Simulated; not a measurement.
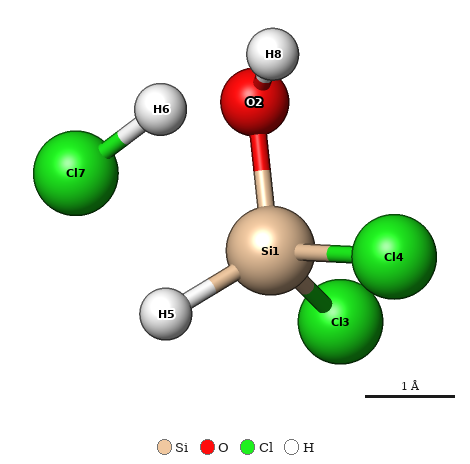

*The structure as given in the input (ball-and-stick view, seen at a tilt; atoms are numbered from 1 in the order of the input).*

# SiH3Cl3O: geometry relaxation (part 1 of 2)

The run: geometry relaxation of SiH3Cl3O. Method and program: RKS PBE0-D4/def2-TZVP.

The geometry is a transition state displaced along its imaginary mode. The reaction was set up to form Si1–Cl7 and O2–H6 and to break Si1–O2 and H6–Cl7 (atoms counted from 1 in the order of the input); sticks are drawn by distance alone. Figures and captions count atoms from 1; the log counts them from 0 in places.

### Input
```yaml
crystal:
  periodic: [false, false, false]
  atoms:
    - {symbol: Si, position_ang: [-0.032720, 0.698606, -0.142686]}
    - {symbol: O, position_ang: [-0.467803, -0.733569, 0.660027]}
    - {symbol: Cl, position_ang: [-1.000346, 0.820889, -1.914671]}
    - {symbol: Cl, position_ang: [-0.804337, 2.092877, 1.123513]}
    - {symbol: H, position_ang: [1.419012, 0.974968, -0.219939]}
    - {symbol: H, position_ang: [0.298230, -1.480947, -0.032711]}
    - {symbol: Cl, position_ang: [1.172312, -1.702200, -1.087261]}
    - {symbol: H, position_ang: [-0.584349, -0.670624, 1.613728]}
basis:
  gaussian: {orbitals: def2-TZVP}
hamiltonian: {xc: pbe0, dispersion: d4}
relax: {f_tol: 0.005, max_steps: 200}
```

Machine: 8 threads of Arm Neoverse V2, 23 GiB of memory available, shared host.

Launch command:
```bash
dft run in.yaml --threads 8 --pin off --events-out ev --progress --plain --max-ram 19148MiB
```

### What the program printed
```
Functional definition: PBE0
  name "PBE0"
  cite "Adamo & Barone, J. Chem. Phys. 110, 6158 (1999) doi:10.1063/1.478522"
  cite "Perdew, Burke & Ernzerhof, Phys. Rev. Lett. 77, 3865 (1996) doi:10.1103/PhysRevLett.77.3865"
  parent pbe
  parameter a = 0.25
  parameter kappa = 0.804
  parameter beta = 0.06672455060314922
  exchange = (1 - a)*pbe_x(kappa = kappa, mu = beta*pi^2/3) + a*exact_x
  correlation = pbe_c(beta = beta)
1355 factors; their error is unknown
mean field evaluation 1: about -47526.2035 eV, gradient 4.7e1 eV
mean field evaluation 2: about -47521.7301 eV, gradient 6.9e1 eV
mean field evaluation 4: about -47529.6548 eV, gradient 2.0e0 eV
mean field evaluation 8: about -47529.6631 eV, gradient 3.8e-2 eV
mean field evaluation 16: about -47529.8124 eV, gradient 2.1e-5 eV
mean field -47529.81237742 eV, -1746.6883880064 hartree, gradient 2.1e-5 eV, S^2 0.000000; 0 other end points of the search recorded, 0 dependent functions left out
the calculation of the forces begins
reference -47529.81240711 eV, -1746.6883890972 hartree; 38, 38 occupied and 159, 159 virtual orbitals, 1355 factors
relax step   1: F+E_penalty+E_count = -47530.03706848 eV  Δ(F+E_penalty+E_count) = +0.000e0 eV  max|allowed force component| = 1.067e0 eV/Å  Δτ_max = 0.0000 Å  (27 SCF iters, accepted)
these checks for a lower state are left out or cut short: starts, cluster_reference, orbital_swaps, neighbouring_geometries, increment
1355 factors; their error is unknown
mean field -47530.02501831 eV, -1746.6962024149 hartree, gradient 9.3e-6 eV, S^2 0.000000; 0 other end points of the search recorded, 0 dependent functions left out
[... from here on the field's lines of each further geometry are left out, up to the last ...]
relax step   2: F+E_penalty+E_count = -47530.24696794 eV  Δ(F+E_penalty+E_count) = -2.099e-1 eV  max|allowed force component| = 1.134e0 eV/Å  Δτ_max = 0.1946 Å  (31 SCF iters, accepted)
relax step   3: F+E_penalty+E_count = -47530.41595966 eV  Δ(F+E_penalty+E_count) = -1.690e-1 eV  max|allowed force component| = 1.228e0 eV/Å  Δτ_max = 0.1950 Å  (31 SCF iters, accepted)
relax step   4: F+E_penalty+E_count = -47530.61786199 eV  Δ(F+E_penalty+E_count) = -2.019e-1 eV  max|allowed force component| = 7.420e-1 eV/Å  Δτ_max = 0.1997 Å  (30 SCF iters, accepted)
relax step   5: F+E_penalty+E_count = -47530.69122865 eV  Δ(F+E_penalty+E_count) = -7.337e-2 eV  max|allowed force component| = 7.669e-1 eV/Å  Δτ_max = 0.1994 Å  (30 SCF iters, accepted)
relax step   6: F+E_penalty+E_count = -47530.70958620 eV  Δ(F+E_penalty+E_count) = -1.836e-2 eV  max|allowed force component| = 8.540e-1 eV/Å  Δτ_max = 0.1849 Å  (30 SCF iters, accepted)
relax step   7: F+E_penalty+E_count = -47530.73212583 eV  Δ(F+E_penalty+E_count) = -2.254e-2 eV  max|allowed force component| = 3.576e-1 eV/Å  Δτ_max = 0.1752 Å  (35 SCF iters, accepted)
relax step   8: F+E_penalty+E_count = -47530.74307785 eV  Δ(F+E_penalty+E_count) = -1.095e-2 eV  max|allowed force component| = 1.955e-1 eV/Å  Δτ_max = 0.0747 Å  (30 SCF iters, accepted)
relax step   9: F+E_penalty+E_count = -47530.68207055 eV  Δ(F+E_penalty+E_count) = +6.101e-2 eV  max|allowed force component| = 1.913e0 eV/Å  Δτ_max = 0.1965 Å  (35 SCF iters, rejected (line search))
relax step  10: F+E_penalty+E_count = -47530.75057188 eV  Δ(F+E_penalty+E_count) = -7.494e-3 eV  max|allowed force component| = 6.086e-2 eV/Å  Δτ_max = 0.0981 Å  (30 SCF iters, accepted)
relax step  11: F+E_penalty+E_count = -47530.75441381 eV  Δ(F+E_penalty+E_count) = -3.842e-3 eV  max|allowed force component| = 4.841e-2 eV/Å  Δτ_max = 0.0999 Å  (30 SCF iters, accepted)
relax step  12: F+E_penalty+E_count = -47530.75452144 eV  Δ(F+E_penalty+E_count) = -1.076e-4 eV  max|allowed force component| = 3.202e-1 eV/Å  Δτ_max = 0.0846 Å  (30 SCF iters, accepted)
relax step  13: F+E_penalty+E_count = -47530.75607775 eV  Δ(F+E_penalty+E_count) = -1.556e-3 eV  max|allowed force component| = 1.044e-1 eV/Å  Δτ_max = 0.0154 Å  (31 SCF iters, accepted)
relax step  14: F+E_penalty+E_count = -47530.75702028 eV  Δ(F+E_penalty+E_count) = -9.425e-4 eV  max|allowed force component| = 1.657e-2 eV/Å  Δτ_max = 0.0487 Å  (30 SCF iters, accepted)
relax step  15: F+E_penalty+E_count = -47530.75543465 eV  Δ(F+E_penalty+E_count) = +1.586e-3 eV  max|allowed force component| = 1.793e-1 eV/Å  Δτ_max = 0.1933 Å  (28 SCF iters, rejected (line search))
relax step  16: F+E_penalty+E_count = -47530.75822832 eV  Δ(F+E_penalty+E_count) = -1.208e-3 eV  max|allowed force component| = 4.858e-2 eV/Å  Δτ_max = 0.0949 Å  (30 SCF iters, accepted)
relax step  17: F+E_penalty+E_count = -47530.75837861 eV  Δ(F+E_penalty+E_count) = -1.503e-4 eV  max|allowed force component| = 7.857e-2 eV/Å  Δτ_max = 0.0975 Å  (30 SCF iters, accepted)
relax step  18: F+E_penalty+E_count = -47530.75910047 eV  Δ(F+E_penalty+E_count) = -7.219e-4 eV  max|allowed force component| = 5.784e-2 eV/Å  Δτ_max = 0.0104 Å  (31 SCF iters, accepted)
relax step  19: F+E_penalty+E_count = -47530.75942461 eV  Δ(F+E_penalty+E_count) = -3.241e-4 eV  max|allowed force component| = 3.175e-2 eV/Å  Δτ_max = 0.0087 Å  (32 SCF iters, accepted)
relax step  20: F+E_penalty+E_count = -47530.75943687 eV  Δ(F+E_penalty+E_count) = -1.225e-5 eV  max|allowed force component| = 3.118e-2 eV/Å  Δτ_max = 0.0022 Å  (22 SCF iters, accepted)
relax step  21: F+E_penalty+E_count = -47530.75991502 eV  Δ(F+E_penalty+E_count) = -4.782e-4 eV  max|allowed force component| = 1.650e-2 eV/Å  Δτ_max = 0.0565 Å  (30 SCF iters, accepted)
relax step  22: F+E_penalty+E_count = -47530.75983849 eV  Δ(F+E_penalty+E_count) = +7.653e-5 eV  max|allowed force component| = 8.389e-2 eV/Å  Δτ_max = 0.1248 Å  (28 SCF iters, rejected (line search))
relax step  23: F+E_penalty+E_count = -47530.76027288 eV  Δ(F+E_penalty+E_count) = -3.579e-4 eV  max|allowed force component| = 1.620e-2 eV/Å  Δτ_max = 0.0607 Å  (30 SCF iters, accepted)
relax step  24: F+E_penalty+E_count = -47530.76024736 eV  Δ(F+E_penalty+E_count) = +2.552e-5 eV  max|allowed force component| = 7.801e-2 eV/Å  Δτ_max = 0.0974 Å  (29 SCF iters, rejected (line search))
relax step  25: F+E_penalty+E_count = -47530.76044703 eV  Δ(F+E_penalty+E_count) = -1.741e-4 eV  max|allowed force component| = 4.117e-2 eV/Å  Δτ_max = 0.0477 Å  (30 SCF iters, accepted)
relax step  26: F+E_penalty+E_count = -47530.76064290 eV  Δ(F+E_penalty+E_count) = -1.959e-4 eV  max|allowed force component| = 1.845e-2 eV/Å  Δτ_max = 0.0484 Å  (29 SCF iters, accepted)
relax step  27: F+E_penalty+E_count = -47530.76067442 eV  Δ(F+E_penalty+E_count) = -3.152e-5 eV  max|allowed force component| = 5.598e-2 eV/Å  Δτ_max = 0.0731 Å  (29 SCF iters, accepted)
relax step  28: F+E_penalty+E_count = -47530.76084724 eV  Δ(F+E_penalty+E_count) = -1.728e-4 eV  max|allowed force component| = 2.737e-2 eV/Å  Δτ_max = 0.0175 Å  (30 SCF iters, accepted)
relax step  29: F+E_penalty+E_count = -47530.76090027 eV  Δ(F+E_penalty+E_count) = -5.303e-5 eV  max|allowed force component| = 2.335e-2 eV/Å  Δτ_max = 0.0035 Å  (23 SCF iters, accepted)
relax step  30: F+E_penalty+E_count = -47530.76090673 eV  Δ(F+E_penalty+E_count) = -6.464e-6 eV  max|allowed force component| = 2.540e-2 eV/Å  Δτ_max = 0.0046 Å  (31 SCF iters, accepted)
relax step  31: F+E_penalty+E_count = -47530.76099457 eV  Δ(F+E_penalty+E_count) = -8.784e-5 eV  max|allowed force component| = 1.852e-2 eV/Å  Δτ_max = 0.0278 Å  (30 SCF iters, accepted)
relax step  32: F+E_penalty+E_count = -47530.76105744 eV  Δ(F+E_penalty+E_count) = -6.287e-5 eV  max|allowed force component| = 1.791e-2 eV/Å  Δτ_max = 0.0559 Å  (30 SCF iters, accepted)
relax step  33: F+E_penalty+E_count = -47530.76107824 eV  Δ(F+E_penalty+E_count) = -2.080e-5 eV  max|allowed force component| = 1.355e-2 eV/Å  Δτ_max = 0.0084 Å  (31 SCF iters, accepted)
relax step  34: F+E_penalty+E_count = -47530.76110062 eV  Δ(F+E_penalty+E_count) = -2.239e-5 eV  max|allowed force component| = 3.489e-3 eV/Å  Δτ_max = 0.0102 Å  (31 SCF iters, accepted)
relax step  35: F+E_penalty+E_count = -47530.76111745 eV  Δ(F+E_penalty+E_count) = -1.683e-5 eV  max|allowed force component| = 3.267e-3 eV/Å  Δτ_max = 0.0206 Å  (30 SCF iters, accepted)
relax step  36: F+E_penalty+E_count = -47530.76112187 eV  Δ(F+E_penalty+E_count) = -4.417e-6 eV  max|allowed force component| = 7.329e-3 eV/Å  Δτ_max = 0.0335 Å  (29 SCF iters, accepted)
the calculation of the forces begins
reference -47530.57446018 eV, -1746.7163940309 hartree; 38, 38 occupied and 159, 159 virtual orbitals, 1355 factors
relax step  37: F+E_penalty+E_count = -47530.76112681 eV  Δ(F+E_penalty+E_count) = -4.945e-6 eV  max|allowed force component| = 3.155e-3 eV/Å  Δτ_max = 0.0094 Å  (31 SCF iters, accepted)
1355 factors; their error is unknown
mean field evaluation 288: about -47530.5744 eV, gradient 2.3e-5 eV
```

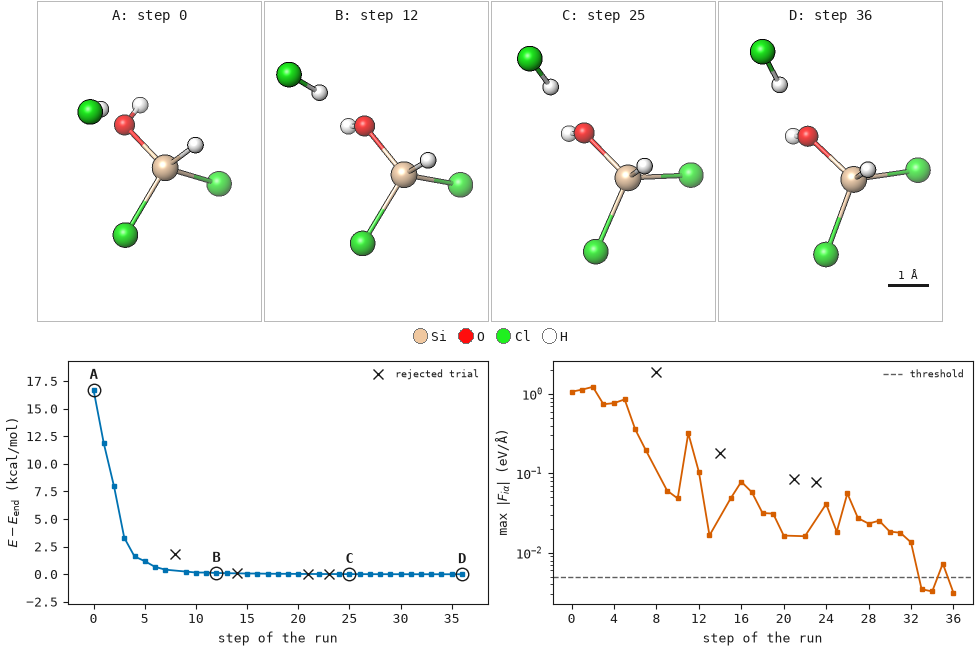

*Frames of the relaxation (ball-and-stick view, seen at a tilt) above the curves, on which the letters mark them (the first geometry is step 0 here and step 1 in the log).*

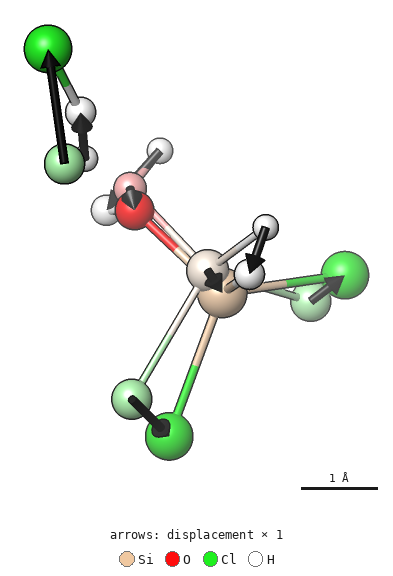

*Start (faint) and end (solid) with the displacements as black arrows, at true length (ball-and-stick view, seen at a tilt). The two geometries are laid on each other by the best rigid fit.*

Over 36 geometry steps the energy falls by 16.7 kcal/mol. The largest force component goes from 1.1 to 0.0032 eV/Å. The line search rejected the trial steps at points 8, 14, 21, 23 (counted from 0) and went back. The atom that moves furthest after the best rigid fit is Cl7 (1.54 Å). Largest moves by element: Cl 1.54 Å, H 1.06 Å, O 0.40 Å, Si 0.39 Å. Among the contacts that change: H6–Cl7 1.387 → 1.292 Å, Si1–O2 1.698 → 1.635 Å, Si1–H5 1.480 → 1.466 Å, Si1–Cl3 2.023 → 2.035 Å. Among the angles that change: O2–Si1–Cl4 100.7° → 110.5°, O2–Si1–H5 115.7° → 106.5°, Cl4–Si1–H5 106.0° → 110.6°. (Atoms are counted from 1 in the order of the input.)

Time and hardware: the PBE0-D4/def2-TZVP run behind this (8 atoms in its input) took 63 s of wall time on 8 threads of Arm Neoverse V2. The machine was shared, so the time is rough. The program was a development build.
